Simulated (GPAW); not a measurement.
# AgBr (Fm-3m): the Br K absorption edge, part 2 of 3

How does the Br K edge of AgBr (Fm-3m) move when the bonds are compressed or stretched?

GPAW 26.7.0; X-ray absorption from dipole matrix elements to empty bands, plane-wave PAW PBE.

So far. Step 2 (Ground state of the crystal): The mesh shows a gap of 0.65 eV, so the hole is first treated in a charged cell, without the excited electron.

The database entry behind the starting cell differs from later determinations by our own check (about 0.6 % short of the room-temperature cell), so it need not match the best structure at ambient conditions.

## (4) Spectrum with FCH, Br atom 2

The holes are 5.7 Å apart. In GPAW the data set carries the hole's charge, so charge=0 means a charged cell and charge=-1 a neutral one. The excited electron is left out and a uniform background balances the charge. After the field has converged, empty bands are computed with the density fixed and the dipole matrix elements are summed.

The absorber has 6 Ag at 2.87 Å (octahedral, site symmetry m-3m).

xas.py

```python
import numpy as np
from ase import Atoms
from ase.parallel import parprint, paropen
from gpaw import GPAW, PW, FermiDirac, Mixer, MixerDif, setup_paths
from gpaw.test import gen
setup_paths.insert(0, '.')
gen('Br', name='fch1s', xcname='PBE', corehole=(1, 0, 1), write_xml=True)
from gpaw.mpi import world
world.barrier()

atoms = Atoms('Ag4Br4',
    cell=[[0, -5.7403, 0],
     [-5.7403, 0, 0],
     [0, 0, -5.7403]],
    scaled_positions=[[0, 0, 0],
     [0.5, 0, 0.5],
     [0, 0.5, 0.5],
     [0.5, 0.5, 0],
     [0.5, 0.5, 0.5],
     [0, 0.5, 0],
     [0.5, 0, 0],
     [0, 0, 0.5]],
    pbc=True)
atoms.calc = calc = GPAW(legacy_gpaw=True, mode=PW(430), xc='PBE', setups={4: 'fch1s'},
    kpts={'size': (3, 3, 3), 'gamma': True}, occupations=FermiDirac(0.02),
    charge=0, mixer=Mixer(0.1, 5, 50), maxiter=150,
    convergence={'density': 0.0001}, txt='scf.txt')
energy = atoms.get_potential_energy() + calc.get_reference_energy()
ef = calc.get_fermi_level()
out = dict(energy=energy, fermi=ef, forces=atoms.get_forces().tolist())
parprint(f'all-electron energy {energy:.4f} eV, Fermi level {ef:.4f} eV')
ev = np.array([[calc.get_eigenvalues(k, s) for k in range(len(calc.get_ibz_k_points()))] for s in range(calc.get_number_of_spins())])
out['homo'], out['lumo'], out['counts'] = ev[ev < ef].max(), ev[ev > ef].min(), sorted(set((ev < ef).sum((0, 2)).tolist()))
out['filled'] = (ev[:, 0] < ef).sum(1).tolist()

from ase.units import Ha
from gpaw.xas import dipole_matrix_elements
nb = int(calc.get_number_of_electrons() / 2) + 115
top, nb = nb, nb + 8 + nb // 12
nscf = calc.fixed_density(kpts={'size': (4, 4, 4), 'gamma': True}, nbands=nb,
    convergence={'bands': top, 'eigenstates': 1e-5}, maxiter=60, txt='nscf.txt')
cell = atoms.cell.array
ops = [cell.T @ U.T @ np.linalg.inv(cell.T) for U in nscf.wfs.kd.symmetry.op_scc]
filled = [48]  # bands filled in the ground state, by spin
E = np.arange(-6, 34, 0.1)
fwhm = np.interp(E, [4, 25], [2.52, 3.5])
Y, X, zero, highest = 0, 0, 1e9, 1e9
for spin in range(nscf.get_number_of_spins()):
    wfs = nscf.wfs
    A = dipole_matrix_elements(wfs.setups[4])
    eps = np.zeros((wfs.kd.nibzkpts, nb))
    d = np.zeros((3, A.shape[1], wfs.kd.nibzkpts, nb), complex)
    for kpt in wfs.kpt_u:
        if kpt.s == spin and 4 in kpt.P_ani:
            eps[kpt.k] = kpt.eps_n * Ha
            d[:, :, kpt.k] = (kpt.weight * wfs.nspins / 2) ** 0.5 * np.inner(A, kpt.P_ani[4])
    world.sum(eps)
    world.sum(d)
    T = np.einsum('amkn,bmkn->abkn', d, d.conj()).real
    T = sum(np.einsum('ai,ijkn,bj->abkn', R, T, R) for R in ops) / len(ops)
    empty = np.ones_like(eps, bool) & (np.arange(nb) >= filled[spin])
    zero, highest = min(zero, eps[empty].min()), min(highest, eps[:, top - 1].min())
    lines = [(eps, T, empty)] if spin == 0 else lines + [(eps, T, empty)]
for eps, T, empty in lines:
    f = np.einsum('aakn->akn', T).reshape(3, -1)
    x = eps.ravel() - zero
    w = np.interp(x, E, fwhm) / 2.35482
    g = np.exp(-0.5 * ((E[:, None] - x) / w) ** 2) / (w * (2 * np.pi) ** 0.5)
    Y = Y + (f * empty.ravel()) @ g.T
    X = X + (f * ~empty.ravel()) @ g.T
out.update(E=E.round(2).tolist(), xas=Y.tolist(), xes=X.tolist(), zero=zero, valid=highest - zero, nk=len(eps), nb=nb)
for i in range(0, len(E), 10):
    parprint(f'{E[i]:7.2f}', *(f'{v:10.3e}' for v in Y[:, i]))
import json
with paropen('out.json', 'w') as f:
    json.dump(out, f)
```

On the command line:

```sh
> OMP_NUM_THREADS=1 mpirun -n 2 gpaw python xas.py
```

Numbers of over 12 decimals in the logs are rounded to 6 here.

The program printed:

```text
Input parameters:
  convergence: {density: 0.0001}
  kpts: {gamma: True,
         size: (3, 3, 3)}
  maxiter: 150
  mixer: {backend: pulay,
          beta: 0.1,
          method: separate,
          nmaxold: 5,
          weight: 50}
  mode: {ecut: 430.0,
         name: pw}
  occupations: {fixmagmom: False,
                name: fermi-dirac,
                width: 0.02}
  setups: {4: fch1s}
  xc: PBE

Initialize ...

[... PAW data sets ...]

Reference energy: -848478.054391  # eV

Spin-paired calculation

[... convergence settings ...]
Symmetries present (total): 48
  [... symmetry matrices ...]

27 k-points: 3 x 3 x 3 Monkhorst-Pack grid
4 k-points in the irreducible part of the Brillouin zone
       k-points in crystal coordinates                weights
   0:     0.00000000    0.00000000    0.00000000          1/27
   1:     0.33333333    0.00000000    0.00000000          6/27
   2:     0.33333333    0.33333333    0.00000000         12/27
   3:     0.33333333    0.33333333    0.33333333          8/27

Wave functions: Plane wave expansion
  Cutoff energy: 430.000 eV
  Number of coefficients (min, max): 3820, 3887
  Pulay-stress correction: 0.000000 eV/Ang^3 (de/decut=0.000000)
  Using FFTW library
  Wavefunction extrapolation:
    Improved wavefunction reuse through dual PAW basis

Occupation numbers: Fermi-Dirac:
  width: 0.0200  # eV

Eigensolver
   Davidson(niter=2)

Densities:
  Coarse grid: 28*28*28 grid
  Fine grid: 56*56*56 grid
  Total Charge: 1.000000

Density mixing:
  Method: separate
  Backend: pulay
  Linear mixing parameter: 0.1
  old densities: 5
  Width of damping distribution: 1.1
  Damping of long wavelength oscillations: 50

[... Hamiltonian set-up ...]
Number of atoms: 8
Number of atomic orbitals: 64
Number of bands in calculation: 62
Number of valence electrons: 96
Bands to converge: occupied

... initialized

Initializing position-dependent things.

Density initialized from atomic densities
Creating initial wave functions:
  62 bands from LCAO basis set

         Br     Ag

       Ag     Br

         Ag     Br

       Br     Ag

Atomic positions and initial magnetic moments

Positions:
   0 Ag     0.000000    0.000000    0.000000    ( 0.0000,  0.0000,  0.0000)
   1 Ag     0.000000   -2.870150   -2.870150    ( 0.0000,  0.0000,  0.0000)
   2 Ag    -2.870150    0.000000   -2.870150    ( 0.0000,  0.0000,  0.0000)
   3 Ag    -2.870150   -2.870150    0.000000    ( 0.0000,  0.0000,  0.0000)
   4 Br    -2.870150   -2.870150   -2.870150    ( 0.0000,  0.0000,  0.0000)
   5 Br    -2.870150    0.000000    0.000000    ( 0.0000,  0.0000,  0.0000)
   6 Br     0.000000   -2.870150    0.000000    ( 0.0000,  0.0000,  0.0000)
   7 Br     0.000000    0.000000   -2.870150    ( 0.0000,  0.0000,  0.0000)

Unit cell:
           periodic     x           y           z      points  spacing
  1. axis:    yes    0.000000   -5.740300    0.000000    28     0.2050
  2. axis:    yes   -5.740300    0.000000    0.000000    28     0.2050
  3. axis:    yes    0.000000    0.000000   -5.740300    28     0.2050

  Lengths:   5.740300   5.740300   5.740300
  Angles:   90.000000  90.000000  90.000000

Effective grid spacing dv^(1/3) = 0.2050

iter:   1   -36.697952
iter:   2   -36.057432   -2.13  -1.57
iter:   3   -35.187119   -1.81  -1.63
iter:   4   -35.188899   -3.40  -1.82
iter:   5   -35.359302   -2.35  -1.82
iter:   6   -35.955626   -2.25  -1.87
iter:   7   -37.048373   -2.39  -1.84
iter:   8   -35.158232   -1.40  -1.72
iter:   9   -35.138791   -3.36  -2.33
iter:  10   -35.278799   -2.61  -2.35
iter:  11   -35.140128   -2.80  -2.23
iter:  12   -35.119341   -3.24  -2.59
iter:  13   -35.118462c  -3.84  -3.00
iter:  14   -35.118358c  -4.36  -3.26
iter:  15   -35.118188c  -5.97  -3.49
iter:  16   -35.118095c  -4.71  -3.66
iter:  17   -35.117946c  -5.79  -4.00c
iter:  18   -35.117944c  -7.18  -4.14c
iter:  19   -35.117946c  -7.27  -4.27c
iter:  20   -35.117944c  -6.77  -4.42c
iter:  21   -35.117944c  -7.98c -4.83c

Converged after 21 iterations.

Dipole moment: (0.000000, -0.000000, -0.000000) |e|*Ang

Energy contributions relative to reference atoms: (reference = -848478.054391)

Kinetic:        +21.170022
Potential:      -36.609393
External:        +0.000000
XC:             -19.740419
Entropy (-ST):   -0.000000
Local:           +0.061846
SIC:             +0.000000
--------------------------
Free energy:    -35.117944
Extrapolated:   -35.117944

Showing only first 2 kpts
 Kpt  Band  Eigenvalues  Occupancy
  0    46      2.36507    2.00000
  0    47      2.36507    2.00000
  0    48      4.67101    0.00002
  0    49      5.70639    0.00000

  1    46      2.57142    2.00000
  1    47      3.08210    2.00000
  1    48      6.16948    0.00000
[...]
Fermi level: 4.43767

Gap: 0.523 eV
Transition (v -> c):
  (s=0, k=3, n=47, [0.33, 0.33, 0.33]) -> (s=0, k=0, n=48, [0.00, 0.00, 0.00])
Direct/indirect transitions are different
Direct gap: 2.306 eV
Transition at: (s=0, k=0, n=47, [0.00, 0.00, 0.00])

Forces in eV/Ang:
  0 Ag   -0.00000   -0.00000   -0.00000
  1 Ag    0.00000   -0.00000    0.00000
  2 Ag   -0.00000    0.00000    0.00000
  3 Ag    0.00000   -0.00000    0.00000
  4 Br    0.00000    0.00000    0.00000
  5 Br    0.00000   -0.00000    0.00000
  6 Br    0.00000   -0.00000    0.00000
  7 Br    0.00000    0.00000    0.00000
Scalar-relativistic atomic PBE calculation for Br (Bromine, Z=35)
Core hole in 1s state (1s occupation: 1.0)
600 radial gridpoints.
|------------------------------------------------|
|------------------------------------------------|
[... the atom generator's iteration count ...]

Energy contributions:
-------------------------
Kinetic:    +2146.133069
XC:           -81.240273
Potential:  -4173.569132
-------------------------
Total:      -2108.676336

state      eigenvalue         ekin         rmax
-----------------------------------------------
1s^1.0 :  -505.030506   633.827042        0.028
2s^2.0 :   -67.688277   127.898969        0.156
2p^6.0 :   -60.887224   125.678117        0.124
3s^2.0 :    -9.946499    31.095778        0.472
3p^6.0 :    -7.598911    28.722583        0.464
3d^10.0:    -3.456747    23.929119        0.411
4s^2.0 :    -1.228666     5.087703        1.343
4p^5.0 :    -0.719928     3.689148        1.520
-----------------------------------------------
(units: Bohr and Hartree)

Generating PAW setup
Kinetic energy of the core from tauc = 2143.050919599077
Cutoffs:
rc(s)=2.100
rc(p)=2.100
rc(d)=2.100
rc(vbar)=1.890
rc(comp)=2.100
rc(nct)=2.100

Kinetic energy of the core states: 2117.511921
Charge: 1.0
Core electrons: 27.0
Valence electrons: 7.0
Pseudo-core charge: 0.189165
Shape function alpha=2.268
Pseudo-electron charge 7.724433
state    eigenvalue         norm
--------------------------------
4s(2) :    -1.228666     1.298287
*s    :    -0.228666
4p(5) :    -0.719928     0.987739
*p    :     0.280072
*d    :     0.000000
--------------------------------

Diagonalizing with gridspacing h=0.050

state   all-electron     PAW
-------------------------------
4s:      -1.228666    -1.229545
4p:      -0.719928    -0.720459
*d:                   -0.136711
*f:                   -0.017087
-------------------------------
all-electron energy -848513.1723 eV, Fermi level 4.4377 eV
[...]
31.00  6.412e-08  6.412e-08  6.412e-08
  32.00  6.326e-08  6.326e-08  6.326e-08
  33.00  6.453e-08  6.453e-08  6.453e-08
```

It took 98 s on 2 MPI ranks of Arm Neoverse V1, shared host; peak memory 0.34 GiB.

The Br K spectrum, Br atom 2, full core hole (charged cell) (energy from the lowest empty level; intensity scaled to a mean of 1 over the first 20 eV):

```csv
E (eV),intensity
-2.0,0.00
-0.5,0.04
1.0,0.32
2.5,0.82
4.0,0.97
5.5,1.63
7.0,2.25
8.5,1.13
10.0,0.46
11.5,0.38
13.0,0.52
14.5,0.90
16.0,1.18
17.5,1.29
19.0,1.24
20.5,1.15
22.0,1.21
23.5,1.32
25.0,1.42
26.5,1.51
28.0,1.40
29.5,1.19
31.0,1.05
```

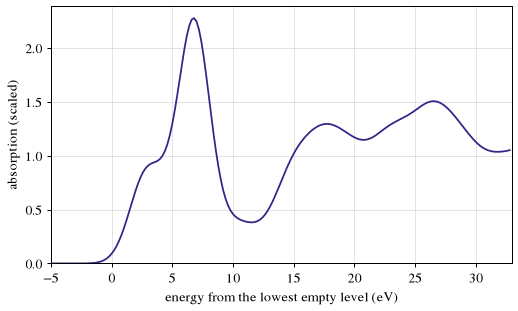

The Br K edge, Br atom 2, full core hole (charged cell): main maxima at 6.8, 17.8 and 26.6 eV.

Main maxima below 30 eV (height): 6.8 eV (2.28), 17.8 eV (1.30) and 26.6 eV (1.51). A K edge sees empty p states on the absorber.

The energy difference (zero at 13512 eV) isn't read as a photon energy: for so heavy an absorber the terms left out (the hole's spin, the functional's error) amount to tens of eV or more.

## (5) Reference energy of the supercell

The cell changes for the next run, so it gets a reference energy of its own.

The cell differs from the one that the last finished run ended in (a 5.740 → 5.563 Å, b 5.740 → 5.563 Å, c 5.740 → 5.563 Å).

scf.py

```python
import numpy as np
from ase import Atoms
from ase.parallel import parprint, paropen
from gpaw import GPAW, PW, FermiDirac, Mixer, MixerDif, setup_paths
from gpaw.test import gen
setup_paths.insert(0, '.')
gen('Br', name='nch1s', xcname='PBE', corehole=(1, 0, 0), write_xml=True)
from gpaw.mpi import world
world.barrier()

atoms = Atoms('Ag4Br4',
    cell=[[0, -5.56264982, 0],
     [-5.56264982, 0, 0],
     [0, 0, -5.56264982]],
    scaled_positions=[[0, 0, 0],
     [0.5, 0, 0.5],
     [0, 0.5, 0.5],
     [0.5, 0.5, 0],
     [0.5, 0.5, 0.5],
     [0, 0.5, 0],
     [0.5, 0, 0],
     [0, 0, 0.5]],
    pbc=True)
atoms.calc = calc = GPAW(legacy_gpaw=True, mode=PW(430), xc='PBE', setups={4: 'nch1s'},
    kpts={'size': (3, 3, 3), 'gamma': True}, occupations=FermiDirac(0.02),
    charge=0, mixer=Mixer(0.1, 5, 50), maxiter=150,
    convergence={'density': 0.0001}, txt='scf.txt')
energy = atoms.get_potential_energy() + calc.get_reference_energy()
ef = calc.get_fermi_level()
out = dict(energy=energy, fermi=ef, forces=atoms.get_forces().tolist())
parprint(f'all-electron energy {energy:.4f} eV, Fermi level {ef:.4f} eV')
ev = np.array([[calc.get_eigenvalues(k, s) for k in range(len(calc.get_ibz_k_points()))] for s in range(calc.get_number_of_spins())])
out['homo'], out['lumo'], out['counts'] = ev[ev < ef].max(), ev[ev > ef].min(), sorted(set((ev < ef).sum((0, 2)).tolist()))
out['filled'] = (ev[:, 0] < ef).sum(1).tolist()
import json
with paropen('out.json', 'w') as f:
    json.dump(out, f)
```

On the command line:

```sh
> OMP_NUM_THREADS=1 mpirun -n 2 gpaw python scf.py
```

The program printed:

```text
Input parameters:
  convergence: {density: 0.0001}
  kpts: {gamma: True,
         size: (3, 3, 3)}
  maxiter: 150
  mixer: {backend: pulay,
          beta: 0.1,
          method: separate,
          nmaxold: 5,
          weight: 50}
  mode: {ecut: 430.0,
         name: pw}
  occupations: {fixmagmom: False,
                name: fermi-dirac,
                width: 0.02}
  setups: {4: nch1s}
  xc: PBE

Initialize ...

[...]
4s(2) :    -0.739423     1.281786
*s    :     0.260577
4p(5) :    -0.288869     1.012387
*p    :     0.711131
*d    :     0.000000
--------------------------------

Diagonalizing with gridspacing h=0.050

state   all-electron     PAW
-------------------------------
4s:      -0.739423    -0.739830
4p:      -0.288869    -0.289260
*d:                    0.042394
*f:                    0.074501
-------------------------------
all-electron energy -862019.9752 eV, Fermi level 5.6215 eV
[key lines of the parts left out:]
Converged after 14 iterations.
Dipole moment: (0.000000, 0.000000, 0.000000) |e|*Ang
Free energy:    -19.677974
Fermi level: 5.62149
```

Wall time 17 s (2 MPI ranks); peak memory 0.22 GiB.

Reference energy: -862019.975 eV with the cores included.

## (6) Spectrum with FCH, Br atom 2

Shorter bonds are expected to push antibonding states and scattering resonances up, and longer ones down; the cell is scaled to test that.

Changed against the first core-hole run: volume scale from 1 to 0.91.

xas.py, as its differences from that of step 4:

```diff
@@ -11,5 +11,5 @@
 atoms = Atoms('Ag4Br4',
-    cell=[[0, -5.7403, 0],
-     [-5.7403, 0, 0],
-     [0, 0, -5.7403]],
+    cell=[[0, -5.56264982, 0],
+     [-5.56264982, 0, 0],
+     [0, 0, -5.56264982]],
     scaled_positions=[[0, 0, 0],
@@ -37,3 +37,3 @@
 from gpaw.xas import dipole_matrix_elements
-nb = int(calc.get_number_of_electrons() / 2) + 115
+nb = int(calc.get_number_of_electrons() / 2) + 105
 top, nb = nb, nb + 8 + nb // 12
```

On the command line:

```sh
> OMP_NUM_THREADS=1 mpirun -n 2 gpaw python xas.py
```

The program printed:

```text
Input parameters:
  convergence: {density: 0.0001}
  kpts: {gamma: True,
         size: (3, 3, 3)}
  maxiter: 150
  mixer: {backend: pulay,
          beta: 0.1,
          method: separate,
          nmaxold: 5,
          weight: 50}
  mode: {ecut: 430.0,
         name: pw}
  occupations: {fixmagmom: False,
                name: fermi-dirac,
                width: 0.02}
  setups: {4: fch1s}
  xc: PBE

Initialize ...

[...]
*p    :     0.280072
*d    :     0.000000
--------------------------------

Diagonalizing with gridspacing h=0.050

state   all-electron     PAW
-------------------------------
4s:      -1.228666    -1.229545
4p:      -0.719928    -0.720459
*d:                   -0.136711
*f:                   -0.017087
-------------------------------
all-electron energy -848513.4807 eV, Fermi level 5.6374 eV
[...]
32.00  6.386e-08  6.386e-08  6.386e-08
  33.00  6.210e-08  6.210e-08  6.210e-08
[key lines of the parts left out:]
Converged after 15 iterations.
Dipole moment: (0.000000, 0.000000, 0.000000) |e|*Ang
Free energy:    -35.426354
Fermi level: 5.63736
```

Run time: 89 s. Hardware: 2 MPI ranks; peak memory 0.32 GiB.

| E (eV) | first run | this run |
| --- | --- | --- |
| -2.0 | 0.00 | 0.00 |
| -1.0 | 0.01 | 0.01 |
| 0.0 | 0.09 | 0.08 |
| 1.0 | 0.32 | 0.30 |
| 2.0 | 0.68 | 0.66 |
| 3.0 | 0.91 | 0.91 |
| 4.0 | 0.97 | 0.99 |
| 5.0 | 1.29 | 1.30 |
| 6.0 | 1.99 | 1.99 |
| 7.0 | 2.25 | 2.35 |
| 8.0 | 1.57 | 1.78 |
| 9.0 | 0.78 | 0.95 |
| 10.0 | 0.46 | 0.54 |
| 11.0 | 0.39 | 0.45 |
| 12.0 | 0.39 | 0.43 |
| 13.0 | 0.52 | 0.48 |
| 14.0 | 0.77 | 0.66 |
| 15.0 | 1.02 | 0.89 |
| 16.0 | 1.18 | 1.04 |
| 17.0 | 1.27 | 1.14 |
| 18.0 | 1.29 | 1.20 |
| 19.0 | 1.24 | 1.22 |
| 20.0 | 1.17 | 1.18 |
| 21.0 | 1.15 | 1.11 |
| 22.0 | 1.21 | 1.09 |
| 23.0 | 1.29 | 1.15 |
| 24.0 | 1.35 | 1.24 |
| 25.0 | 1.42 | 1.31 |
| 26.0 | 1.49 | 1.40 |
| 27.0 | 1.49 | 1.52 |
| 28.0 | 1.40 | 1.56 |
| 29.0 | 1.26 | 1.46 |
| 30.0 | 1.13 | 1.29 |
| 31.0 | 1.05 | 1.13 |
| 32.0 | 1.04 | 1.02 |

Against the first run the r.m.s. difference is 9 %. The highest intensity below 24 eV stays at 6.8 eV.

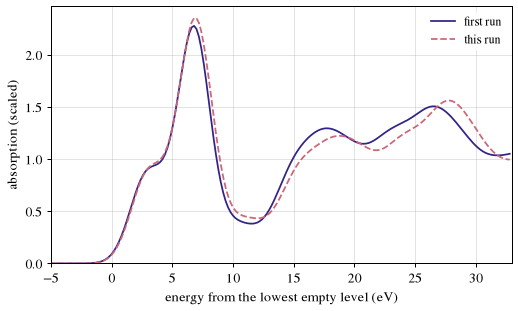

The effect of the change (volume scale from 1 to 0.91).

The photon energy of the zero moves by +0.34 eV.

## (7) Supercell without a hole, the energy reference

The cell changes for the next run, so it gets a reference energy of its own.

The cell differs from the one that the last finished run ended in (a 5.563 → 5.797 Å, b 5.563 → 5.797 Å, c 5.563 → 5.797 Å).

scf.py, as its differences from that of step 5:

```diff
@@ -11,5 +11,5 @@
 atoms = Atoms('Ag4Br4',
-    cell=[[0, -5.56264982, 0],
-     [-5.56264982, 0, 0],
-     [0, 0, -5.56264982]],
+    cell=[[0, -5.79713835, 0],
+     [-5.79713835, 0, 0],
+     [0, 0, -5.79713835]],
     scaled_positions=[[0, 0, 0],
```

On the command line:

```sh
> OMP_NUM_THREADS=1 mpirun -n 2 gpaw python scf.py
```

The program printed:

```text
Input parameters:
  convergence: {density: 0.0001}
  kpts: {gamma: True,
         size: (3, 3, 3)}
  maxiter: 150
  mixer: {backend: pulay,
          beta: 0.1,
          method: separate,
          nmaxold: 5,
          weight: 50}
  mode: {ecut: 430.0,
         name: pw}
  occupations: {fixmagmom: False,
                name: fermi-dirac,
                width: 0.02}
  setups: {4: nch1s}
  xc: PBE

Initialize ...

[...]
4s(2) :    -0.739423     1.281786
*s    :     0.260577
4p(5) :    -0.288869     1.012387
*p    :     0.711131
*d    :     0.000000
--------------------------------

Diagonalizing with gridspacing h=0.050

state   all-electron     PAW
-------------------------------
4s:      -0.739423    -0.739830
4p:      -0.288869    -0.289260
*d:                    0.042394
*f:                    0.074501
-------------------------------
all-electron energy -862020.6051 eV, Fermi level 3.9920 eV
[key lines of the parts left out:]
Converged after 11 iterations.
Dipole moment: (0.000000, 0.000000, 0.000000) |e|*Ang
Free energy:    -20.307915
Fermi level: 3.99204
```

Run time: 14 s. Hardware: 2 MPI ranks; peak memory 0.23 GiB.

Reference energy: -862020.605 eV with the cores included.

[end of part 2 of 3]

[Banner, clock and machine lines of the logs are left out without a mark of their own.]

[Logs are printed without paths, hosts, clocks, repeated set-up lines and the standing remarks that a program may print on its own settings, such as how far it seeks lower states.]

[Hosts, paths, dates, database ids (printed as entryN), source tags and the programs' standing remarks are cut or masked in the printed files.]

[Lists of maxima count a maximum above −3 eV only where it reaches 4 % of the highest in the window and stands out from its surroundings by 2 % of it (1.5 % where it reaches 55 %); shoulders and weaker maxima are passed over, and of the rest the first, up to two pre-edge ones and the few strongest are named.]
